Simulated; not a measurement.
## Charge state 0 of W_Al in AlN (P6_3mc)

Wanted: the geometry of W_Al at charge 0 in AlN (P6_3mc), and the states that it brings. We take a cell of 72 host atoms with 1 Al taken out and 1 W put in.

Program: an electronic-structure code. Level of theory: plane-wave PAW DFT, r2SCAN; relaxation and single points of a defect supercell. Results are calculated unless marked as measured.

**1. The structure**

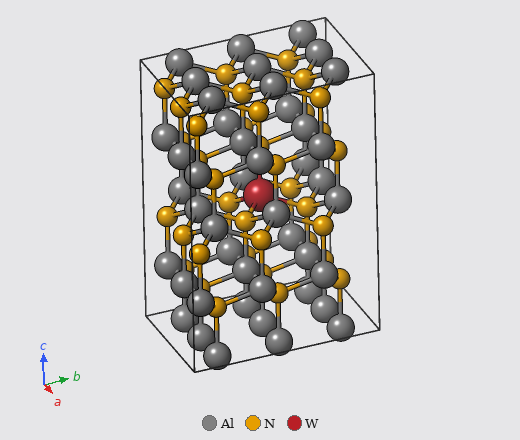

The cell as given, slightly off an axis (aluminium grey, nitrogen orange, tungsten red). Some periodic images of atoms are drawn too.

The cell holds 72 atoms: 35 Al, 36 N and 1 W. Its edges and angles: a = 9.320 Å, b = 9.320 Å, c = 9.956 Å, α = 90.0°, β = 90.0°, γ = 120.0°. It derives from AlN (space group P6_3mc). Nearest the centre at fractional (0.444, 0.556, 0.500): W34 at 0.00 Å, N11 at 1.89 Å, N43 at 1.89 Å, N35 at 1.89 Å, N40 at 1.90 Å, Al9 at 3.07 Å, Al13 at 3.07 Å, Al41 at 3.07 Å.

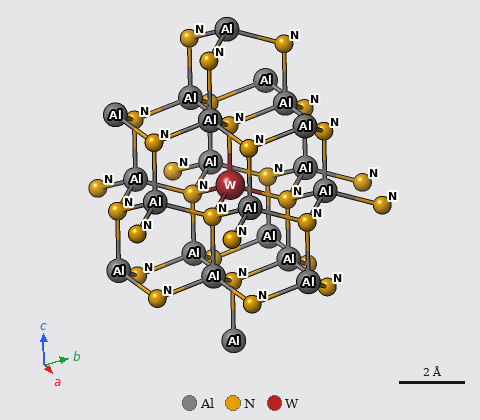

The atoms within 5 Å of the centre.

Coordinates:

```xyz
72
Lattice="9.3196 0.0000 0.0000 -4.6598 8.0710 0.0000 0.0000 0.0000 9.9565" Properties=species:S:1:pos:R:3 pbc="T T T"
Al    1.5533    0.8968    2.4852
Al    0.0000    1.7936    4.9743
N     1.5533    0.8968    4.3848
N     0.0000    1.7936    1.8957
Al    1.5533    0.8968    7.4634
Al    0.0000    1.7936    9.9525
N     1.5533    0.8968    9.3631
N     0.0000    1.7936    6.8739
Al    0.0000    3.5871    2.4852
Al   -1.5533    4.4839    4.9743
N     0.0000    3.5871    4.3848
N    -1.5533    4.4839    1.8957
Al    0.0000    3.5871    7.4634
Al   -1.5533    4.4839    9.9525
N     0.0000    3.5871    9.3631
N    -1.5533    4.4839    6.8739
Al   -1.5533    6.2774    2.4852
Al   -3.1065    7.1742    4.9743
N    -1.5533    6.2774    4.3848
N    -3.1065    7.1742    1.8957
Al   -1.5533    6.2774    7.4634
Al   -3.1065    7.1742    9.9525
N    -1.5533    6.2774    9.3631
N    -3.1065    7.1742    6.8739
Al    4.6598    0.8968    2.4852
Al    3.1065    1.7936    4.9743
N     4.6598    0.8968    4.3848
N     3.1065    1.7936    1.8957
Al    4.6598    0.8968    7.4634
Al    3.1065    1.7936    9.9525
N     4.6598    0.8968    9.3631
N     3.1065    1.7936    6.8739
Al    3.1065    3.5871    2.4852
W     1.5533    4.4839    4.9743
N     3.1065    3.5871    4.3848
N     1.5533    4.4839    1.8957
Al    3.1065    3.5871    7.4634
Al    1.5533    4.4839    9.9525
N     3.1065    3.5871    9.3631
N     1.5533    4.4839    6.8739
Al    1.5533    6.2774    2.4852
Al    0.0000    7.1742    4.9743
N     1.5533    6.2774    4.3848
N     0.0000    7.1742    1.8957
Al    1.5533    6.2774    7.4634
Al    0.0000    7.1742    9.9525
N     1.5533    6.2774    9.3631
N     0.0000    7.1742    6.8739
Al    7.7663    0.8968    2.4852
Al    6.2130    1.7936    4.9743
N     7.7663    0.8968    4.3848
N     6.2130    1.7936    1.8957
Al    7.7663    0.8968    7.4634
Al    6.2130    1.7936    9.9525
N     7.7663    0.8968    9.3631
N     6.2130    1.7936    6.8739
Al    6.2130    3.5871    2.4852
Al    4.6598    4.4839    4.9743
N     6.2130    3.5871    4.3848
N     4.6598    4.4839    1.8957
Al    6.2130    3.5871    7.4634
Al    4.6598    4.4839    9.9525
N     6.2130    3.5871    9.3631
N     4.6598    4.4839    6.8739
Al    4.6598    6.2774    2.4852
Al    3.1065    7.1742    4.9743
N     4.6598    6.2774    4.3848
N     3.1065    7.1742    1.8957
Al    4.6598    6.2774    7.4634
Al    3.1065    7.1742    9.9525
N     4.6598    6.2774    9.3631
N     3.1065    7.1742    6.8739
```

Known beforehand: the electronic dielectric constant, (4.49, 4.49, 4.72), and the static one, (8.15, 8.15, 9.65), computed on the host (DFPT, PBEsol, on the r2SCAN cell), and a cell off the functional's own equilibrium shifts the ionic part.

The cell's shortest repeat is 9.3 Å.

Spin is on, and the cell's moment is fixed at 3 μB.

**2. Geometry, r2SCAN**

Random displacements of about 0.05 Å break the site symmetry at the start, so that the relaxation can reach a distorted minimum if there is one. Forces are taken at one point at (¼, ¼, ¼). The moment is locked at 3 μB to get this spin state; other moments, where tried, are runs of their own.

Contents of q0_M3.relax/input.yaml:

```yaml
crystal:
  lattice:
    - [9.31956554, 9.0e-08, 0.0]
    - [-4.65978284, 8.07098046, 0.0]
    - [0.0, 0.0, 9.95647772]
  atoms:
    - { symbol: Al, position: [0.22222222, 0.11111111, 0.24960167] }
    - { symbol: Al, position: [0.11111111, 0.22222222, 0.49960167] }
    - { symbol: "N", position: [0.22222222, 0.11111111, 0.44039833] }
    - { symbol: "N", position: [0.11111111, 0.22222222, 0.19039833] }
    - { symbol: Al, position: [0.22222222, 0.11111111, 0.74960167] }
    - { symbol: Al, position: [0.11111111, 0.22222222, 0.99960167] }
    - { symbol: "N", position: [0.22222222, 0.11111111, 0.94039833] }
    - { symbol: "N", position: [0.11111111, 0.22222222, 0.69039833] }
    - { symbol: Al, position: [0.22222222, 0.44444444, 0.24960167] }
    - { symbol: Al, position: [0.11111111, 0.55555556, 0.49960167] }
    - { symbol: "N", position: [0.22222222, 0.44444444, 0.44039833] }
    - { symbol: "N", position: [0.11111111, 0.55555556, 0.19039833] }
    - { symbol: Al, position: [0.22222222, 0.44444444, 0.74960167] }
    - { symbol: Al, position: [0.11111111, 0.55555556, 0.99960167] }
    - { symbol: "N", position: [0.22222222, 0.44444444, 0.94039833] }
    - { symbol: "N", position: [0.11111111, 0.55555556, 0.69039833] }
    - { symbol: Al, position: [0.22222222, 0.77777778, 0.24960167] }
    - { symbol: Al, position: [0.11111111, 0.88888889, 0.49960167] }
    - { symbol: "N", position: [0.22222222, 0.77777778, 0.44039833] }
    - { symbol: "N", position: [0.11111111, 0.88888889, 0.19039833] }
    - { symbol: Al, position: [0.22222222, 0.77777778, 0.74960167] }
    - { symbol: Al, position: [0.11111111, 0.88888889, 0.99960167] }
    - { symbol: "N", position: [0.22222222, 0.77777778, 0.94039833] }
    - { symbol: "N", position: [0.11111111, 0.88888889, 0.69039833] }
    - { symbol: Al, position: [0.55555556, 0.11111111, 0.24960167] }
    - { symbol: Al, position: [0.44444444, 0.22222222, 0.49960167] }
    - { symbol: "N", position: [0.55555556, 0.11111111, 0.44039833] }
    - { symbol: "N", position: [0.44444444, 0.22222222, 0.19039833] }
    - { symbol: Al, position: [0.55555556, 0.11111111, 0.74960167] }
    - { symbol: Al, position: [0.44444444, 0.22222222, 0.99960167] }
    - { symbol: "N", position: [0.55555556, 0.11111111, 0.94039833] }
    - { symbol: "N", position: [0.44444444, 0.22222222, 0.69039833] }
    - { symbol: Al, position: [0.55555556, 0.44444444, 0.24960167] }
    - { symbol: W, position: [0.44444444, 0.55555556, 0.49960167], spin: 3.0 }
    - { symbol: "N", position: [0.55555556, 0.44444444, 0.44039833] }
    - { symbol: "N", position: [0.44444444, 0.55555556, 0.19039833] }
    - { symbol: Al, position: [0.55555556, 0.44444444, 0.74960167] }
    - { symbol: Al, position: [0.44444444, 0.55555556, 0.99960167] }
    - { symbol: "N", position: [0.55555556, 0.44444444, 0.94039833] }
    - { symbol: "N", position: [0.44444444, 0.55555556, 0.69039833] }
    - { symbol: Al, position: [0.55555556, 0.77777778, 0.24960167] }
    - { symbol: Al, position: [0.44444444, 0.88888889, 0.49960167] }
    - { symbol: "N", position: [0.55555556, 0.77777778, 0.44039833] }
    - { symbol: "N", position: [0.44444444, 0.88888889, 0.19039833] }
    - { symbol: Al, position: [0.55555556, 0.77777778, 0.74960167] }
    - { symbol: Al, position: [0.44444444, 0.88888889, 0.99960167] }
    - { symbol: "N", position: [0.55555556, 0.77777778, 0.94039833] }
    - { symbol: "N", position: [0.44444444, 0.88888889, 0.69039833] }
    - { symbol: Al, position: [0.88888889, 0.11111111, 0.24960167] }
    - { symbol: Al, position: [0.77777778, 0.22222222, 0.49960167] }
    - { symbol: "N", position: [0.88888889, 0.11111111, 0.44039833] }
    - { symbol: "N", position: [0.77777778, 0.22222222, 0.19039833] }
    - { symbol: Al, position: [0.88888889, 0.11111111, 0.74960167] }
    - { symbol: Al, position: [0.77777778, 0.22222222, 0.99960167] }
    - { symbol: "N", position: [0.88888889, 0.11111111, 0.94039833] }
    - { symbol: "N", position: [0.77777778, 0.22222222, 0.69039833] }
    - { symbol: Al, position: [0.88888889, 0.44444444, 0.24960167] }
    - { symbol: Al, position: [0.77777778, 0.55555556, 0.49960167] }
    - { symbol: "N", position: [0.88888889, 0.44444444, 0.44039833] }
    - { symbol: "N", position: [0.77777778, 0.55555556, 0.19039833] }
    - { symbol: Al, position: [0.88888889, 0.44444444, 0.74960167] }
    - { symbol: Al, position: [0.77777778, 0.55555556, 0.99960167] }
    - { symbol: "N", position: [0.88888889, 0.44444444, 0.94039833] }
    - { symbol: "N", position: [0.77777778, 0.55555556, 0.69039833] }
    - { symbol: Al, position: [0.88888889, 0.77777778, 0.24960167] }
    - { symbol: Al, position: [0.77777778, 0.88888889, 0.49960167] }
    - { symbol: "N", position: [0.88888889, 0.77777778, 0.44039833] }
    - { symbol: "N", position: [0.77777778, 0.88888889, 0.19039833] }
    - { symbol: Al, position: [0.88888889, 0.77777778, 0.74960167] }
    - { symbol: Al, position: [0.77777778, 0.88888889, 0.99960167] }
    - { symbol: "N", position: [0.88888889, 0.77777778, 0.94039833] }
    - { symbol: "N", position: [0.77777778, 0.88888889, 0.69039833] }
  host:
    repeats: [3, 3, 2]
    atoms:
      - { symbol: Al, position: [0.66666667, 0.33333333, 0.49920333] }
      - { symbol: Al, position: [0.33333333, 0.66666667, 0.99920333] }
      - { symbol: "N", position: [0.66666667, 0.33333333, 0.88079667] }
      - { symbol: "N", position: [0.33333333, 0.66666667, 0.38079667] }
basis:
  ecutwfc: 500
  xc_grid: 2
hamiltonian:
  xc: r2scan
  pseudopotentials: { kind: paw, paw: { folder: soft_1 } }
kpoints:
  mp_grid: { grid: [1, 1, 1], shift: [0.25, 0.25, 0.25] }
magnetization:
  spin_polarized: true
  initial_magnetization: 3
  spin_locking: { lock_magnetization: hard }
scf:
  occupations: { method: fixed }
  max_iter: 60
output:
  forces: true
  charged_corrections:
    epsilon: [4.49, 4.49, 4.72]
    static_epsilon: [8.15, 8.15, 9.65]
    defect_position: [0.444444, 0.555556, 0.499602]
relax:
  f_tol: 0.02
  max_steps: 80
  random_displacement: { amplitude: 0.05, seed: 3310 }
checkpoint:
  write: "../q0_M3.relax.run"
  compress: false
  write_wavefunctions: true
  write_every: 100000
```

On the command line:

```console
dft run input.yaml --threads 8 --pin off --max-ram 15073MiB --backend cpu --events-out ev --progress --plain --runs-dir out
```

Numbers of over 12 decimals in the logs are rounded to 6 here.

The log of the run:

```text
[... repeated set-up lines and file paths are left out, and long positions are rounded to six places ...]
Warning: This run holds its total moment fixed (magnetization.spin_locking.lock_magnetization: hard) and mixes its density by anderson or broyden (scf.mixing.algorithm, typed or taken by auto). [...]
Engine: dft, aarch64-unknown-linux-gnu
Pseudopotentials: kind: paw
Pseudopotential: Al, paw, valence charge 3, recommended cutoff 500 eV (meta_gga), soft_1/Al.paw
Pseudopotential: N, paw, valence charge 5, recommended cutoff 500 eV (meta_gga), soft_1/N.paw
Pseudopotential: W, paw, valence charge 14, recommended cutoff 500 eV (meta_gga), soft_1/W.paw
Functional definition: r2SCAN
  parameter k0 = 0.174
  parameter k1 = 0.065
  parameter a1 = 4.9479
  exchange = r2scan_x(k0 = k0, k1 = k1, a1 = a1)
  correlation = r2scan_c
Crystal: 72 atoms, lattice volume = 748.907 Å³
Basis set: ecut = 500 eV, 18913 PW (Γ), exchange–correlation on 144×144×150 points (8 copies of the dense FFT grid, shifted against one another)
Bands: 223, of which v1, the nominal top of the filled ones, is band 150 counted from 1 (149 counted from 0)
Symmetry: 1 space group operations
k-points: 1
Non-local potential: Al, projectors of the file, l = 0: 2, l = 1: 2, l = 2: 1
Non-local potential: N, projectors of the file, l = 0: 2, l = 1: 2, l = 2: 1
Non-local potential: W, projectors of the file, l = 0: 3, l = 1: 2, l = 2: 2, l = 3: 1
PAW form: soft (Blöchl's): semilocal exchange-correlation on the pseudo side does not see the compensation charge
PAW frozen core: Al, regenerated for the run's functional (the file was generated under x = pbe(κ = 0.804, μ = 0.219515), c = pbe(β = 0.066725))
PAW frozen core: N, regenerated for the run's functional (the file was generated under x = pbe(κ = 0.804, μ = 0.219515), c = pbe(β = 0.066725))
PAW frozen core: W, regenerated for the run's functional (the file was generated under x = pbe(κ = 0.804, μ = 0.219515), c = pbe(β = 0.066725))
PAW one-centre angular grid: Al, 302 points (default); XC on 160 Gauss nodes
PAW one-centre angular grid: N, 302 points (default); XC on 160 Gauss nodes
PAW one-centre angular grid: W, 590 points (default); XC on 160 Gauss nodes
Initial density: superposition of atomic densities (chi_scale 0.1, normalization cell, long waves kept (reshape's long-wave potential 0.04 eV rms))
Starting moments: Σ|m| = 3 μB on 1 of 72 sites
Initial wavefunctions: pseudopotential atomic-orbital guess
Functional: x = r2scan, c = r2scan; τ floored in thin density (d = 2e-4 eV/Å³)
SCF iter   1: F=—  HF=-43309.664542 eV  |F-HF|=—  |Δ(HF+E_count)|=         —  Δρ=6.90e-2 (↑6.90e-2 ↓6.87e-2)  dr2=1.67e2  dr2_τ=5.00e0  dr2_m=1.36e0  M=3.000 μB ∫|m|=3.072 μB  β_m=1.20  ethr=3.10e-3  ⟨swp⟩=5.0  Hψ=1519  notcnv=0  defer=134
preconditioner: auto → Resta (q_TF=auto, 2.341 Å⁻¹)  ε∞=3.4  [insulator: Δε(μ)=0.165 eV  Ē_g=15.065 eV  n_scr=162 (ndim 8)  ℏωp=23.1 eV  f_vac=0.000  ε∞_Penn≈3.4]
spin=Collinear: Resta preconditioning applied to the charge; magnetization (m = ρ↑ − ρ↓) channel mixes plain (no charge-response kernel on spin).
SCF iter   2: F=—  HF=-43277.458250 eV  |F-HF|=—  |Δ(HF+E_count)|=    3.22e1  Δρ=3.51e-2 (↑3.51e-2 ↓3.49e-2)  dr2=4.50e1  dr2_τ=3.87e-1  dr2_m=1.89e-2  M=3.000 μB ∫|m|=3.114 μB  β_m=1.20  ethr=3.10e-3  ⟨swp⟩=3.0  Hψ=777  notcnv=0  defer=142  κ⁻¹=1.0e0(r=1)
SCF iter   3: F=—  HF=-43273.136780 eV  |F-HF|=—  |Δ(HF+E_count)|=    4.32e0  Δρ=1.78e-2 (↑1.77e-2 ↓1.78e-2)  dr2=6.01e0  dr2_τ=6.13e-2  dr2_m=1.91e-2  M=3.000 μB ∫|m|=3.140 μB  β_m=1.20  ethr=3.10e-3  ⟨swp⟩=2.5  Hψ=685  notcnv=0  defer=139  κ⁻¹=7.0e-2(r=2)
SCF iter   4: F=—  HF=-43273.771061 eV  |F-HF|=—  |Δ(HF+E_count)|=   6.34e-1  Δρ=1.19e-2 (↑1.19e-2 ↓1.19e-2)  dr2=2.15e0  dr2_τ=3.18e-2  dr2_m=2.22e-3  M=3.000 μB ∫|m|=3.142 μB  β_m=1.20  ethr=2.01e-3  ⟨swp⟩=2.0  Hψ=466  notcnv=0  defer=143  κ⁻¹=6.8e-3(r=3)
[...]
relax step   6: F+E_penalty+E_count = -43277.52063814 eV  Δ(F+E_penalty+E_count) = -1.276e-2 eV  max|allowed force component| = 5.603e-2 eV/Å  Δτ_max = 0.0307 Å  (10 SCF iters, accepted)
relax step   7: F+E_penalty+E_count = -43277.52114632 eV  Δ(F+E_penalty+E_count) = -5.082e-4 eV  max|allowed force component| = 1.895e-2 eV/Å  Δτ_max = 0.0082 Å  (8 SCF iters, accepted)
NSCF: frozen V_eff on 1 k-points
[...]
SCF 8 converged in 2 iterations: F = -43277.521146 eV  dr2 = 1.33e-8
NSCF: frozen V_eff on 1 k-points
[...]
SCF converged after 2 iterations
Stability not checked: this state was not tested for a lower state beside it, because the mixer in use, unlike msr1, does not test its closes by its own steps (another_mixer; see scf.mixing.algorithm and scf.lower_state_search)
Magnetization: 3.0000 μB (151.0000 up, 148.0000 down)
Absolute magnetization: 3.1546 μB (∫|ρ↑−ρ↓|, with the PAW one-centre terms)
Spin contamination: 0.0113 ħ² per cell (⟨S²⟩ above its minimum at these occupations)
Per-site moments (μB) at R_I (Å): [(0.000273963, 0.777449), (0.00904915, 0.779112), (0.031304, 0.769980), [... 69 left out ...]
Free energy (F): -43277.521146 eV
Harris-Foulkes:  -43277.521146 eV  (|F-HF|=9.92e-9)
Internal energy: -43277.521146 eV  (E = F + TS)
E sigma→0 (E₀):  -43277.521146 eV
Fermi energy:    10.298539 (↑ 10.298539, ↓ 6.960379) eV
--- Per-component energies (eV) ---
  E_band       = 206.939606
  E_kinetic    = 6089.201108
  E_local      = -9045.296365  (includes V_loc(G=0)·N_el)
  E_nonlocal   = 1539.421787
  E_hartree    = 3453.745122
  E_xc         = -3683.994878
  E_vxc        = -4468.522598  (∫ρ·V_xc dr)
  E_paw        = -29913.780431  (= ΣΔE_a)
  E_vpaw       = -1054.045284  (= ΣTr[D̂ρ^β])
  E_aug_tail   = 0.000454  (compensation charges beyond the density's cutoff)
  E_vtau       = 238.689839  (kinetic-family band-sum trace: ∫τ·v_τ [+ j·A + Jᵃ·Aᵃ] dr)
  E_ewald      = -11713.061674
  E_core_change = -3.756270  (= ΣΔE_core)
  E_smearing   = -0.000000  (= −TS)
  E_closure    = -0.000000  (closes the sum)
  Σ components = -43277.521146   (vs F -43277.521146, Δ=0.00e0)
--- Forces (eV/Å), atoms counted from 1 ---
  atom   1  Al    -0.00045532     0.00243560     0.00207322
  atom   2  Al    -0.00533010    -0.00839079    -0.00248986
  [... 6 atoms left out ...]
  atom   9  Al     0.00705873     0.00259041     0.00334962
  [... 1 atom left out ...]
  atom  11  N      0.00156151     0.00094370     0.00242337
  [... 1 atom left out ...]
  atom  13  Al    -0.00317367    -0.00386836     0.00088007
  [... 20 atoms left out ...]
  atom  34  W     -0.00101181    -0.00196646    -0.01900844
  atom  35  N     -0.00323605    -0.00640418     0.00016634
  [... 1 atom left out ...]
  atom  37  Al     0.00273575    -0.00431818     0.00280207
  [... 2 atoms left out ...]
  atom  40  N      0.00121877     0.00076411     0.00447322
  atom  41  Al    -0.00018883    -0.00201263     0.00236056
  [... 1 atom left out ...]
  atom  43  N     -0.00413031     0.00410019    -0.00403875
  [... 1 atom left out ...]
  atom  45  Al    -0.00138509     0.00254716     0.00252540
  [... 27 atoms left out ...]
  max |Σ_I F_I| component: 5.97e-3 eV/Å
--- Band table (eV) ---
  k-point 0 ↑: bands = ["-66.6459", "-30.6467", "-30.6436", "-30.4267", [... 215 left out ...] "18.1352", "18.1879", "18.2519", "18.3344"]
  k-point 0 ↓: bands = ["-65.6593", "-29.4459", "-29.4168", "-28.6364", [... 215 left out ...] "18.2194", "18.2743", "18.3153", "18.4315"]
--- Relaxed structure (7 steps of the walk, 6 accepted, 0 SCFs on fresh bases) ---
  F+E_penalty+E_count = -43277.52114632 eV   max|allowed force component| = 1.895e-2 eV/Å
  atoms:
    - { symbol: Al, position: [0.222373, 0.110728, 0.247851] }
    - { symbol: Al, position: [0.116283, 0.223993, 0.501086] }
    [... 6 atoms left out ...]
    - { symbol: Al, position: [0.217835, 0.443575, 0.241812] }
    [... 1 atom left out ...]
    - { symbol: N, position: [0.202476, 0.439705, 0.430383] }
    [... 1 atom left out ...]
    - { symbol: Al, position: [0.219966, 0.442163, 0.752679] }
    [... 20 atoms left out ...]
    - { symbol: W, position: [0.432173, 0.531854, 0.501148] }
    - { symbol: N, position: [0.570438, 0.439983, 0.430243] }
    [... 1 atom left out ...]
    - { symbol: Al, position: [0.555911, 0.442325, 0.752488] }
    [... 2 atoms left out ...]
    - { symbol: N, position: [0.446362, 0.558801, 0.703611] }
    - { symbol: Al, position: [0.557388, 0.780518, 0.249830] }
    [... 1 atom left out ...]
    - { symbol: N, position: [0.562193, 0.789779, 0.438295] }
    [... 1 atom left out ...]
    - { symbol: Al, position: [0.558497, 0.783023, 0.752311] }
    [... 27 atoms left out ...]
```

The job ended after 2.1 min (8 threads of Arm Neoverse V1, shared host; peak memory 2.8 GiB).

Relaxation path:

```tsv
step	energy less that of the first step (eV)	largest force component (eV/Å)
1	0.0000	6.3532
2	-2.7846	1.8779
3	-3.3790	0.7480
4	-3.5267	0.2743
5	-3.5212	0.5002
6	-3.5395	0.0560
7	-3.5400	0.0189
```

Relaxation step 5 was tried and not accepted.

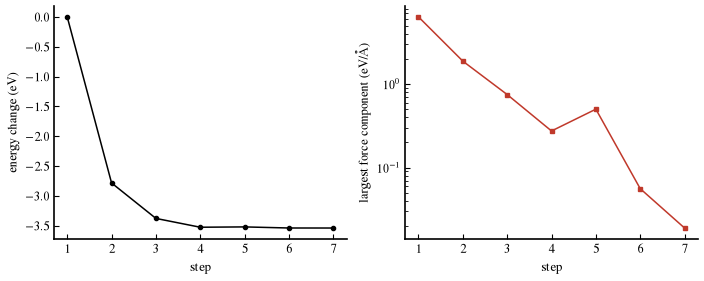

Energy and largest force along the relaxation.

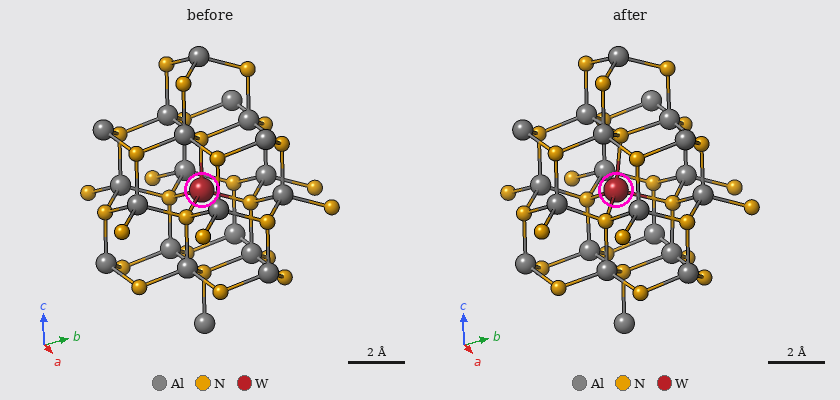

Before and after: the atoms that start within 5 Å of the centre. W34, which moves most, is ringed if it is among them.

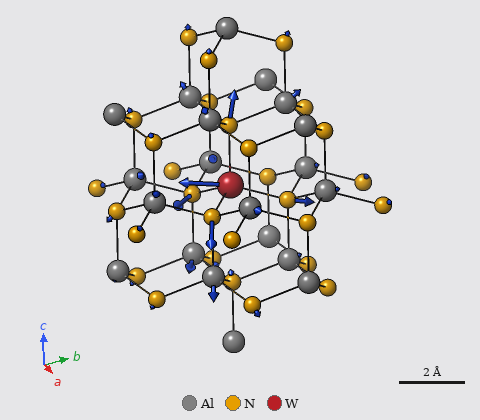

Displacements in the relaxation from the typed sites near the centre, exaggerated, the mean shift taken out; the longest in the cell stands for 0.19 Å.

The atoms that moved most (Å, from the sites as typed, ahead of the random displacement, the mean shift of all atoms taken out):

```tsv
atom	dx	dy	dz	length
W34	-0.006	-0.193	0.021	0.194
N11	-0.164	-0.040	-0.094	0.193
N35	0.157	-0.037	-0.095	0.188
N40	0.000	0.025	0.137	0.140
N43	0.004	0.095	-0.015	0.097
Al9	-0.039	-0.008	-0.072	0.082
Al33	0.040	-0.009	-0.071	0.082
Al10	-0.050	0.020	-0.001	0.054
```

The largest force component ends at 0.0189 eV/Å, within the tolerance of 0.02 eV/Å. The energy fell by 3.54 eV, counted from the randomly displaced start.

Neighbours of W34 at the end:

```tsv
atom	distance (Å)
N11	1.994
N35	1.999
N40	2.028
N43	2.174
Al2	2.907
Al26	2.913
Al13	3.038
Al37	3.041
N36	3.074
```

(Part 1 of 2 ends here.)

[Logs are printed without paths, hosts, clocks, repeated set-up lines and the standing remarks that a program may print on its own settings, such as how far it seeks lower states.]

[Hosts, paths, dates, database ids (printed as entryN), source tags and the programs' standing remarks are cut or masked in the printed files.]

[A defect's name tells the site on which it was built; relaxed atoms can leave that site.]

[For some hosts the program warned that the k-mesh of the response run may be too coarse for force constants and the static dielectric constant; such warnings are not shown here.]
